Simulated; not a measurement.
# Lattice dynamics of PbF2 (Fluorocronite, Fm-3m)

Aim: the vibrations of PbF2 (Fluorocronite, Fm-3m), their spectra, and whether the structure is stable.

Program: an electronic-structure code. Level of theory: DFT PBE, scalar-relativistic, plane waves, PAW. Results are calculated unless marked as measured.

The database entry behind the starting cell differs from later determinations by our own check (0.1 to 0.3 % short, probably kX units), so it need not match the best structure at ambient conditions.

### Step 1. The starting structure

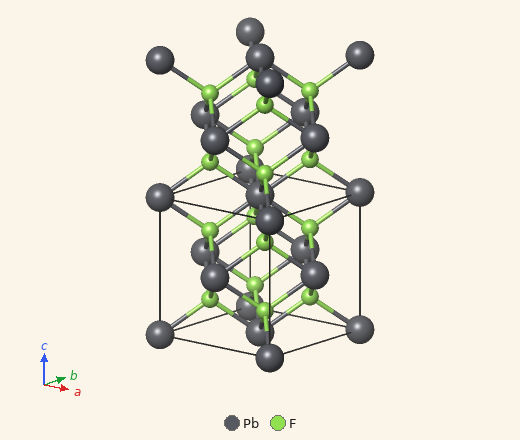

The starting structure, seen from a free direction (lead dark grey, fluorine green). 1×1×2 cells are drawn. This picture shows the conventional cell, with its axes. Some periodic images of atoms are drawn too.

### Step 2. Bringing the structure to rest

The cell and atoms are relaxed, since residual forces and stress would shift the frequencies.

The input, input.yaml:

```yaml
crystal:
  lattice:
    - [0.0, 2.96366, 2.96366]
    - [2.96366, 0.0, 2.96366]
    - [2.96366, 2.96366, 0.0]
  atoms:
    - { symbol: Pb, position: [0.0, 0.0, 0.0] }
    - { symbol: F, position: [0.25, 0.25, 0.25] }
    - { symbol: F, position: [0.75, 0.75, 0.75] }
kpoints:
  mp_grid: { grid: [6, 6, 6] }
hamiltonian:
  xc: pbe
scf:
  occupations: { method: gaussian, width: 0.02 }
output:
  forces: true
  stress: true
  eigenvalues: true
  write_density: true
  write_potential: true
  elf: true
  volumetric_format: npy
relax:
  adjacent_minimum: "off"
  f_tol: 0.005
  max_steps: 80
  cell: { stress_tol: 0.05 }
```

On the command line:

```bash
> dft run input.yaml --threads 4 --pin off --max-ram 7168MiB --backend cpu --events-out ev --progress --plain --runs-dir out
```

Numbers of over 12 decimals in the logs are rounded to 6 here.

Output:

```text
Engine: dft, aarch64-unknown-linux-gnu
Pseudopotentials: kind: paw
Pseudopotential: Pb, paw, valence charge 14, recommended cutoff 420 eV (normal), Pb.paw
Pseudopotential: F, paw, valence charge 7, recommended cutoff 420 eV (normal), F.paw
Functional definition: PBE
  parameter kappa = 0.804
  parameter beta = 0.066725
  exchange = pbe_x(kappa = kappa, mu = beta*pi^2/3)
  correlation = pbe_c(beta = beta)
Crystal: 3 atoms, lattice volume = 52.061 Å³
Basis set: ecut = 420 eV, 965 PW (Γ), exchange–correlation on 60×60×60 points (8 copies of the dense FFT grid, shifted against one another)
Bands: 18, of which v1, the nominal top of the filled ones, is band 14 counted from 1 (13 counted from 0)
Symmetry: 48 space group operations
Space group: Fm-3m (ITA 225), of the structure as read, at distance tolerance 3.7e-5 Å
k-points: 16 of 216
Non-local potential: Pb, projectors of the file, l = 0: 2, l = 1: 2, l = 2: 2, l = 3: 2
Non-local potential: F, projectors of the file, l = 0: 2, l = 1: 2, l = 2: 1
PAW form: soft (Blöchl's): semilocal exchange-correlation on the pseudo side does not see the compensation charge
PAW one-centre angular grid: Pb, 590 points (default); XC on 64 Gauss nodes
PAW one-centre angular grid: F, 110 points (default); XC on 64 Gauss nodes
Initial density: superposition of atomic densities (neutral atoms: chi_scale 0, normalization atom), corrected by the library's trained network
Initial wavefunctions: pseudopotential atomic-orbital guess
Functional: x = pbe(κ = 0.804, μ = 0.219515), c = pbe(β = 0.066725)
SCF iter   1: F=—  HF=-13524.695539 eV  |F-HF|=—  |Δ(HF+E_count)|=         —  Δρ=4.58e-4  dr2=3.82e-5  ethr=1.77e-3  ⟨swp⟩=5.9  Hψ=1416  notcnv=0
preconditioner: auto → none  [insulator: Δε(μ)=4.439 eV  Ē_g=17.172 eV  σ=0.020 eV  W_gap=1.00  n_scr=14 (ndim 8)  ℏωp=27.2 eV  f_vac=0.132  D(μ)=0.00/eV (n_scr^D=0)  ε∞_Penn≈3.5]
SCF iter   2: F=—  HF=-13524.695792 eV  |F-HF|=—  |Δ(HF+E_count)|=   2.54e-4  Δρ=3.18e-4  dr2=1.66e-5  ethr=1.36e-7  ⟨swp⟩=3.2  Hψ=917  notcnv=0
SCF iter   3: F=—  HF=-13524.695852 eV  |F-HF|=—  |Δ(HF+E_count)|=   5.94e-5  Δρ=1.36e-4  dr2=3.72e-6  ethr=5.92e-8  ⟨swp⟩=2.4  Hψ=517  notcnv=0
SCF iter   4: F=—  HF=-13524.695873 eV  |F-HF|=—  |Δ(HF+E_count)|=   2.16e-5  Δρ=6.88e-5  dr2=1.38e-6  ethr=1.33e-8  ⟨swp⟩=2.0  Hψ=524  notcnv=0
iter 5 did not close the SCF: its close was put off for the readings that it lacked (scf_convergence_deferred on its scf_iter line)
SCF iter   5: F=-13524.695874 eV  HF=-13524.695874 eV  |F-HF|=5.30e-8  |Δ(HF+E_count)|=   6.93e-7  Δρ=1.53e-5  dr2=9.09e-8  ethr=4.94e-9  ⟨swp⟩=2.9  Hψ=511  notcnv=0
SCF iter   6: F=-13524.695874 eV  HF=-13524.695874 eV  |F-HF|=2.86e-9  |Δ(HF+E_count)|=   1.24e-8  Δρ=1.77e-6  dr2=6.98e-10  ethr=3.25e-10  ⟨swp⟩=5.2  Hψ=1745  notcnv=0
SCF 1 converged in 6 iterations: F = -13524.695874 eV  dr2 = 6.98e-10
  greatest PAW one-centre occupation: 0.984 electrons in one spin orbital (limit 2), on the Pb atom at site 0 (counted from 0), in its partial waves of l = 2
relax step   1: F+E_penalty+E_count = -13524.69587416 eV  Δ(F+E_penalty+E_count) = +0.000e0 eV  max|allowed force component| = 1.234e-17 eV/Å  Δτ_max = 0.0000 Å  P = +2.685 GPa  Ω = 52.061 Å³  (6 SCF iters, dr2 threshold 1.00e-7 eV, accepted)
Crystal: 3 atoms, lattice volume = 55.392 Å³
Basis set: ecut = 420 eV, 1067 PW (Γ), exchange–correlation on 60×60×60 points (8 copies of the dense FFT grid, shifted against one another)
Initial density: handed on by an earlier stage of this run
Initial wavefunctions: those handed on with the density
iter 1 solved again at ethr=4.81e-5 eV; its pass at ethr=3.10e-3 eV (dr2=1.35e-2 eV) is discarded
SCF iter   1: F=—  HF=-13524.695521 eV  |F-HF|=—  |Δ(HF+E_count)|=         —  Δρ=3.61e-3  dr2=1.29e-2  ethr=4.81e-5  ⟨swp⟩=1.9  Hψ=1791  notcnv=0
preconditioner: auto → none  [insulator: Δε(μ)=4.475 eV  Ē_g=16.827 eV  σ=0.020 eV  W_gap=1.00  n_scr=14 (ndim 8)  ℏωp=26.4 eV  f_vac=0.144  D(μ)=0.00/eV (n_scr^D=0)  ε∞_Penn≈3.5]
SCF iter   2: F=—  HF=-13524.691392 eV  |F-HF|=—  |Δ(HF+E_count)|=   4.13e-3  Δρ=3.44e-3  dr2=3.58e-3  ethr=4.62e-5  ⟨swp⟩=3.0  Hψ=623  notcnv=0
SCF iter   3: F=—  HF=-13524.690731 eV  |F-HF|=—  |Δ(HF+E_count)|=   6.61e-4  Δρ=1.22e-3  dr2=7.65e-4  ethr=1.28e-5  ⟨swp⟩=2.0  Hψ=600  notcnv=0
SCF iter   4: F=—  HF=-13524.690586 eV  |F-HF|=—  |Δ(HF+E_count)|=   1.44e-4  Δρ=3.08e-4  dr2=6.85e-5  ethr=2.73e-6  ⟨swp⟩=2.4  Hψ=396  notcnv=0
SCF iter   5: F=—  HF=-13524.690540 eV  |F-HF|=—  |Δ(HF+E_count)|=   4.68e-5  Δρ=7.45e-5  dr2=3.06e-6  ethr=2.45e-7  ⟨swp⟩=2.4  Hψ=436  notcnv=0
SCF iter   6: F=-13524.690541 eV  HF=-13524.690541 eV  |F-HF|=6.84e-9  |Δ(HF+E_count)|=   1.77e-6  Δρ=8.67e-6  dr2=3.04e-8  ethr=1.07e-9  ⟨swp⟩=7.3  Hψ=2180  notcnv=0
SCF 2 converged in 6 iterations: F = -13524.690541 eV  dr2 = 3.04e-8
relax step   2: F+E_penalty+E_count = -13524.69054133 eV  Δ(F+E_penalty+E_count) = +5.333e-3 eV  max|allowed force component| = 4.780e-17 eV/Å  Δτ_max = 0.0000 Å  P = -2.081 GPa  Ω = 55.392 Å³  energy of the carried Pulay correction = -9.336e-3 eV  (6 SCF iters, dr2 threshold 3.00e-7 eV, accepted)
Crystal: 3 atoms, lattice volume = 53.887 Å³
iter 1 solved again at ethr=9.23e-6 eV; its pass at ethr=3.10e-3 eV (dr2=2.58e-3 eV) is discarded
SCF iter   1: F=—  HF=-13524.705947 eV  |F-HF|=—  |Δ(HF+E_count)|=         —  Δρ=1.62e-3  dr2=2.42e-3  ethr=9.23e-6  ⟨swp⟩=1.5  Hψ=1721  notcnv=0
preconditioner: auto → none  [insulator: Δε(μ)=4.407 eV  Ē_g=16.980 eV  σ=0.020 eV  W_gap=1.00  n_scr=14 (ndim 8)  ℏωp=26.8 eV  f_vac=0.138  D(μ)=0.00/eV (n_scr^D=0)  ε∞_Penn≈3.5]
SCF iter   2: F=—  HF=-13524.705248 eV  |F-HF|=—  |Δ(HF+E_count)|=   6.99e-4  Δρ=1.54e-3  dr2=6.89e-4  ethr=8.65e-6  ⟨swp⟩=2.8  Hψ=557  notcnv=0
SCF iter   3: F=—  HF=-13524.705121 eV  |F-HF|=—  |Δ(HF+E_count)|=   1.28e-4  Δρ=5.12e-4  dr2=1.30e-4  ethr=2.46e-6  ⟨swp⟩=2.0  Hψ=547  notcnv=0
SCF iter   4: F=—  HF=-13524.705065 eV  |F-HF|=—  |Δ(HF+E_count)|=   5.60e-5  Δρ=1.63e-4  dr2=1.94e-5  ethr=4.63e-7  ⟨swp⟩=1.5  Hψ=339  notcnv=0
SCF iter   5: F=—  HF=-13524.705063 eV  |F-HF|=—  |Δ(HF+E_count)|=   2.07e-6  Δρ=4.20e-5  dr2=1.10e-6  ethr=6.92e-8  ⟨swp⟩=2.9  Hψ=464  notcnv=0
SCF iter   6: F=-13524.705063 eV  HF=-13524.705063 eV  |F-HF|=1.12e-9  |Δ(HF+E_count)|=   2.25e-7  Δρ=5.36e-6  dr2=1.71e-8  ethr=1.07e-9  ⟨swp⟩=9.8  Hψ=2044  notcnv=0
SCF 3 converged in 6 iterations: F = -13524.705063 eV  dr2 = 1.71e-8
relax step   3: F+E_penalty+E_count = -13524.70506277 eV  Δ(F+E_penalty+E_count) = -1.452e-2 eV  max|allowed force component| = 8.018e-17 eV/Å  Δτ_max = 0.0000 Å  P = -0.089 GPa  Ω = 53.887 Å³  energy of the carried Pulay correction = -5.189e-3 eV  (6 SCF iters, dr2 threshold 3.00e-7 eV, accepted)
[...]
relax step   4: F+E_penalty+E_count = -13524.70525220 eV  Δ(F+E_penalty+E_count) = -1.894e-4 eV  max|allowed force component| = 6.630e-17 eV/Å  Δτ_max = 0.0000 Å  P = -0.002 GPa  Ω = 53.825 Å³  energy of the carried Pulay correction = -5.017e-3 eV  (5 SCF iters, dr2 threshold 1.96e-8 eV, accepted)
[...]
relax step   5: F+E_penalty+E_count = -13524.71198226 eV  Δ(F+E_penalty+E_count) = -6.730e-3 eV  max|allowed force component| = 7.247e-17 eV/Å  Δτ_max = 0.0000 Å  P = +0.246 GPa  Ω = 53.825 Å³  stress off target by 2.46e-1 GPa  SCF on the basis re-selected at this cell (its energy is not comparable with the rows above)  (6 SCF iters)
[...]
relax step   6: F+E_penalty+E_count = -13524.71163879 eV  Δ(F+E_penalty+E_count) = +3.435e-4 eV  max|allowed force component| = 6.630e-17 eV/Å  Δτ_max = 0.0000 Å  P = +0.020 GPa  Ω = 54.000 Å³  energy of the carried Pulay correction = -4.885e-4 eV  (5 SCF iters, dr2 threshold 1.52e-7 eV, accepted)
iter 1 solved again at ethr=3.17e-8 eV; its pass at ethr=3.10e-3 eV (dr2=8.88e-6 eV) is discarded
SCF iter   1: F=—  HF=-13524.711752 eV  |F-HF|=—  |Δ(HF+E_count)|=         —  Δρ=6.22e-6  dr2=1.62e-8  ethr=3.17e-8  ⟨swp⟩=3.0  Hψ=2324  notcnv=0
preconditioner: auto → none  [insulator: Δε(μ)=4.433 eV  Ē_g=16.971 eV  σ=0.020 eV  W_gap=1.00  n_scr=14 (ndim 8)  ℏωp=26.7 eV  f_vac=0.138  D(μ)=0.00/eV (n_scr^D=0)  ε∞_Penn≈3.5]
SCF iter   2: F=—  HF=-13524.711716 eV  |F-HF|=—  |Δ(HF+E_count)|=   3.59e-5  Δρ=3.21e-6  dr2=5.18e-9  ethr=5.79e-11  ⟨swp⟩=2.0  Hψ=512  notcnv=0
SCF iter   3: F=—  HF=-13524.711716 eV  |F-HF|=—  |Δ(HF+E_count)|=   1.44e-9  Δρ=2.28e-6  dr2=1.49e-9  ethr=1.85e-11  ⟨swp⟩=2.0  Hψ=512  notcnv=0
SCF iter   4: F=—  HF=-13524.711716 eV  |F-HF|=—  |Δ(HF+E_count)|=  3.17e-10  Δρ=2.78e-7  dr2=3.74e-11  ethr=5.31e-12  ⟨swp⟩=2.0  Hψ=390  notcnv=0
SCF iter   5: F=-13524.711716 eV  HF=-13524.711716 eV  |F-HF|=5.46e-12  |Δ(HF+E_count)|=  1.09e-11  Δρ=9.73e-8  dr2=2.83e-12  ethr=1.00e-12  ⟨swp⟩=5.8  Hψ=1272  notcnv=0
SCF 7 converged in 5 iterations: F = -13524.711716 eV  dr2 = 2.83e-12
relax step   7: F+E_penalty+E_count = -13524.71171568 eV  Δ(F+E_penalty+E_count) = -7.689e-5 eV  max|allowed force component| = 8.018e-17 eV/Å  Δτ_max = 0.0000 Å  P = +0.026 GPa  Ω = 54.000 Å³  stress off target by 2.63e-2 GPa  SCF on the basis re-selected at this cell (its energy is not comparable with the rows above)  (5 SCF iters)
basis re-selected at this cell: Δ(F+E_penalty+E_count) = -7.689e-5 eV, ΔP = +0.006 GPa vs the last step (what re-selecting the basis moved, of the pressure what is left beyond the Pulay correction that the steps carried, after the strain that the cell walked since its last selection, with what the two solves' SCF thresholds leave and, on support functions, any second-order correction that the steps lacked; it is no m [...]
SCF converged after 5 iterations
Free energy (F): -13524.711716 eV
Harris-Foulkes:  -13524.711716 eV  (|F-HF|=5.46e-12)
Internal energy: -13524.711716 eV  (E = F + TS)
E sigma→0 (E₀):  -13524.711716 eV
Fermi energy:    6.682848 eV
--- Per-component energies (eV) ---
  E_band       = -134.299562
  E_kinetic    = 697.371803
  E_local      = -2293.778299  (includes V_loc(G=0)·N_el)
  E_nonlocal   = 496.866690
  E_hartree    = 880.753038
  E_xc         = -381.419716
  E_vxc        = -337.824410  (∫ρ·V_xc dr)
  E_paw        = -10801.638425  (= ΣΔE_a)
  E_vpaw       = -458.445559  (= ΣTr[D̂ρ^β])
  E_aug_tail   = 0.004121  (compensation charges beyond the density's cutoff)
  E_ewald      = -2122.870929
  E_smearing   = -0.000000  (= −TS)
  E_closure    = 0.000000  (closes the sum)
  Σ components = -13524.711716   (vs F -13524.711716, Δ=0.00e0)
--- Forces (eV/Å), atoms counted from 1 ---
  atom   1  Pb    -0.00000000     0.00000000     0.00000000
  atom   2  F      0.00000000     0.00000000     0.00000000
  atom   3  F     -0.00000000    -0.00000000    -0.00000000
  max |Σ_I F_I| component: 9.25e-18 eV/Å
--- Stress (GPa, compression-positive) ---
        0.026275      -0.000000      -0.000000
       -0.000000       0.026275      -0.000000
       -0.000000      -0.000000       0.026275
  P = ⅓ Tr σ = 0.0263 GPa (0.263 kbar)
--- Band table (eV; the first three rows and the last of 16) ---
  k-point 0: bands = [... 10 lower, 2.2284, 2.7145, 2.7145, 2.7145, 11.2121, 11.2121, 11.2121, 15.0248]
  k-point 1: bands = [... 10 lower, 2.1825, 2.6725, 2.6725, 3.2865, 10.4368, 11.4128, 11.4128, 16.3770]
  k-point 2: bands = [... 10 lower, 2.0934, 2.5879, 2.5879, 4.1106, 9.6969, 11.8212, 11.8212, 17.5510]
  k-point 15: bands = [... 10 lower, 2.5343, 3.0664, 3.1597, 4.4428, 9.7006, 11.2949, 11.9592, 14.3326]
--- Relaxed structure (5 steps of the walk, 5 accepted, 2 SCFs on fresh bases) ---
  F+E_penalty+E_count = -13524.71171568 eV   max|allowed force component| = 8.018e-17 eV/Å   (the final SCF, on the basis selected at the relaxed cell)
  cell:  # Å, volume = 54.0000 Å³
    - [0, 2.999999, 2.999999]
    - [2.999999, 0, 2.999999]
    - [2.999999, 2.999999, 0]
  atoms:
    - { symbol: Pb, position: [0, 0, 0] }
    - { symbol: F, position: [0.25, 0.25, 0.25] }
    - { symbol: F, position: [0.75, 0.75, 0.75] }
```

The job ended after 2.8 s (4 threads of Arm Neoverse V1, shared host; peak memory 0.33 GiB; 8.9 s of CPU time).

The steps of the relaxation:

| step | energy less that of the first step (eV) | largest force component (eV/Å) | pressure (GPa) | volume (Å³) |
| --- | --- | --- | --- | --- |
| 1 | 0.0000 | 0.0000 | 2.68 | 52.06 |
| 2 | 0.0053 | 0.0000 | -2.08 | 55.39 |
| 3 | -0.0092 | 0.0000 | -0.09 | 53.89 |
| 4 | -0.0094 | 0.0000 | 0.00 | 53.83 |
| 5* | -0.0161 | 0.0000 | 0.25 | 53.83 |
| 6 | -0.0158 | 0.0000 | 0.02 | 54.00 |
| 7* | -0.0158 | 0.0000 | 0.03 | 54.00 |

Relaxation steps marked * repeat the geometry before them on a plane-wave basis chosen anew for their cell, so energy and pressure can jump there.

The run keeps the 48 symmetry operations that it works with, so distortions that break them were not tested.

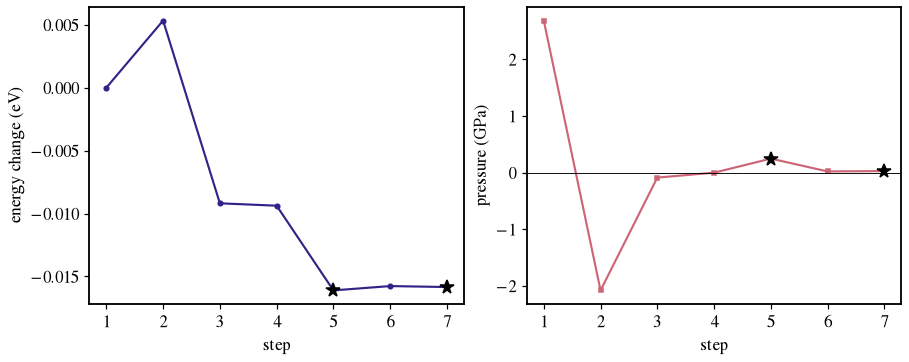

Energy and pressure along the relaxation. Stars mark steps on a basis chosen anew.

| conventional cell, symmetrised | before | after | change |
| --- | --- | --- | --- |
| a (Å) | 5.927 | 6.000 | +1.2 % |
| b (Å) | 5.927 | 6.000 | +1.2 % |
| c (Å) | 5.927 | 6.000 | +1.2 % |
| volume (Å³/atom) | 17.35 | 18.00 | +3.7 % |

The relaxed structure:

```xyz
3
Lattice="0.0000 3.0000 3.0000 3.0000 0.0000 3.0000 3.0000 3.0000 0.0000" Properties=species:S:1:pos:R:3 pbc="T T T"
Pb    0.0000    0.0000    0.0000
F     1.5000    1.5000    1.5000
F     4.5000    4.5000    4.5000
```

Numbers from this step:

```
pressure           : 0.02628 GPa
gap on the k-mesh  : 4.433 eV
volume per atom    : 18.00 Å³
direct gap on mesh : 4.563 eV
```

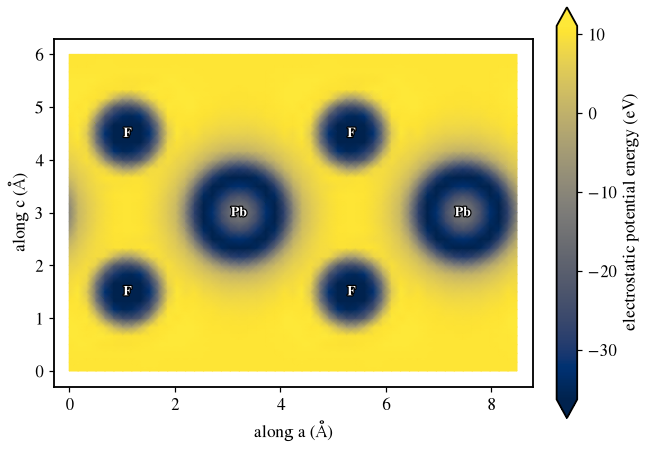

Electrostatic potential energy in the ac plane of a cell with a along [110], b along [-110] and c along [001] of the cube at fractional y = 0.000, with atoms of Pb and F within 0.2 Å of it. With pseudopotentials it is smooth inside the atoms' cores, unlike the true potential. The map starts off the cell's origin, so that atoms lie inside it.

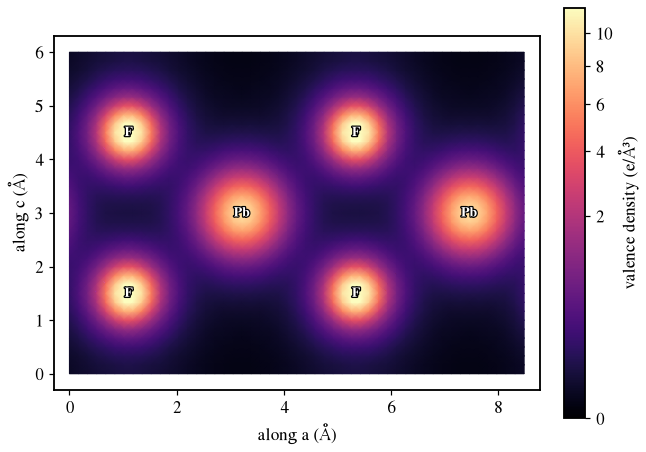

Valence density in the ac plane of a cell with a along [110], b along [-110] and c along [001] of the cube at fractional y = 0.000, with atoms of Pb and F within 0.2 Å of it. It is the smooth field of the valence electrons, not physical close to the nuclei. The map starts off the cell's origin, so that atoms lie inside it. The colour scale is stretched toward low values.

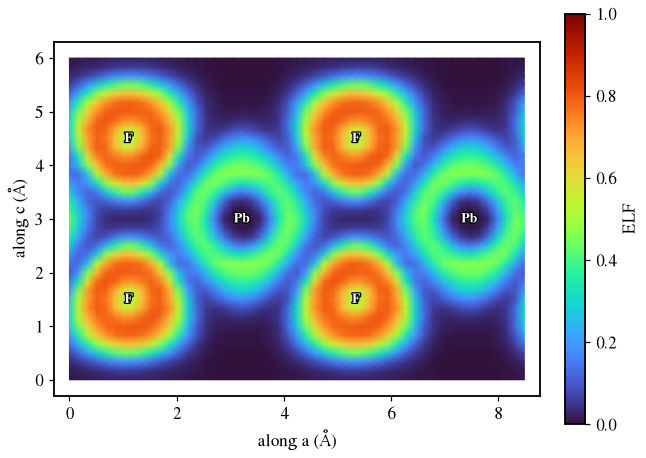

ELF in the ac plane of a cell with a along [110], b along [-110] and c along [001] of the cube at fractional y = 0.000, with atoms of Pb and F within 0.2 Å of it. It is the smooth field of the valence electrons, not physical close to the nuclei. The map starts off the cell's origin, so that atoms lie inside it.

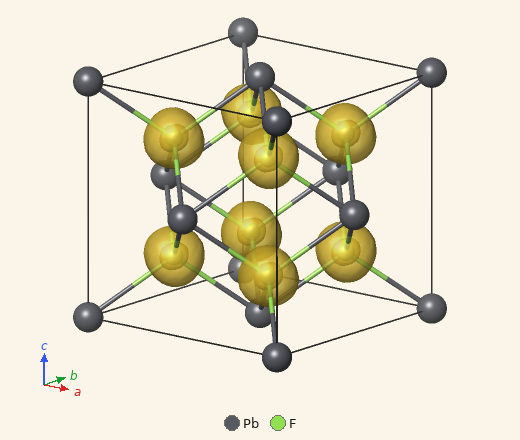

Surface of ELF = 0.73.

In this step the volume went from 17.35 to 18.00 Å³/atom.

### Step 3. Tight relaxation

Phonons need a cell at rest on their own settings, so the relaxation is repeated with tight tolerances on forces and stress, using the mesh and the filling of the phonon run that follows.

The input, input.yaml:

```yaml
crystal:
  lattice:
    - [0.0, 2.9999991708, 2.9999991708]
    - [2.9999991708, 0.0, 2.9999991708]
    - [2.9999991708, 2.9999991708, 0.0]
  atoms:
    - { symbol: Pb, position: [0.0, 0.0, 0.0] }
    - { symbol: F, position: [0.25, 0.25, 0.25] }
    - { symbol: F, position: [0.75, 0.75, 0.75] }
kpoints:
  mp_grid: { grid: [6, 6, 6] }
hamiltonian:
  xc: pbe
scf:
  occupations: { method: fixed }
output:
  forces: true
  stress: true
  eigenvalues: true
relax:
  adjacent_minimum: "off"
  f_tol: 0.001
  max_steps: 60
  cell: { stress_tol: 0.01 }
```

Output:

```text
[...]
Crystal: 3 atoms, lattice volume = 54.000 Å³
Basis set: ecut = 420 eV, 1067 PW (Γ), exchange–correlation on 60×60×60 points (8 copies of the dense FFT grid, shifted against one another)
Bands: 18, of which v1, the nominal top of the filled ones, is band 14 counted from 1 (13 counted from 0)
Symmetry: 48 space group operations
[...]
k-points: 16 of 216
[...]
k-point 15: bands = [... 10 lower, 2.5312, 3.0631, 3.1563, 4.4376, 9.6949, 11.2886, 11.9530, 14.3274]
--- Relaxed structure (3 steps of the walk, 3 accepted, 1 SCFs on fresh bases) ---
[...]
cell:  # Å, volume = 54.0195 Å³
    - [0, 3.000360, 3.000360]
    - [3.000360, 0, 3.000360]
    - [3.000360, 3.000360, 0]
  atoms:
    - { symbol: Pb, position: [0, 0, 0] }
    - { symbol: F, position: [0.250000, 0.250000, 0.250000] }
    - { symbol: F, position: [0.75, 0.75, 0.75] }
[key lines of the parts left out:]
SCF converged after 6 iterations
Free energy (F): -13524.711850 eV
Fermi energy:    4.461432 eV
P = ⅓ Tr σ = 0.0030 GPa (0.030 kbar)
```

It took 1.4 s on 4 threads; peak memory 0.32 GiB.

Little changed from the start: no atom moved by 0.005 Å and no cell edge by 0.1 %.

This step gave:

```yaml
pressure: 0.002970 GPa
gap_on_the_k_mesh: 4.432 eV
volume_per_atom: 18.01 Å³
```

The forces vanish by symmetry and the pressure is 0.003 GPa, within the tolerances set. The cell now holds 18.01 Å³/atom.

(Continued in part 2 of 2.)

[Logs are printed without paths, hosts, clocks, repeated set-up lines and the standing remarks that a program may print on its own settings, such as how far it seeks lower states.]

[Hosts, paths, dates, database ids (printed as entryN), source tags and the programs' standing remarks are cut or masked in the printed files.]
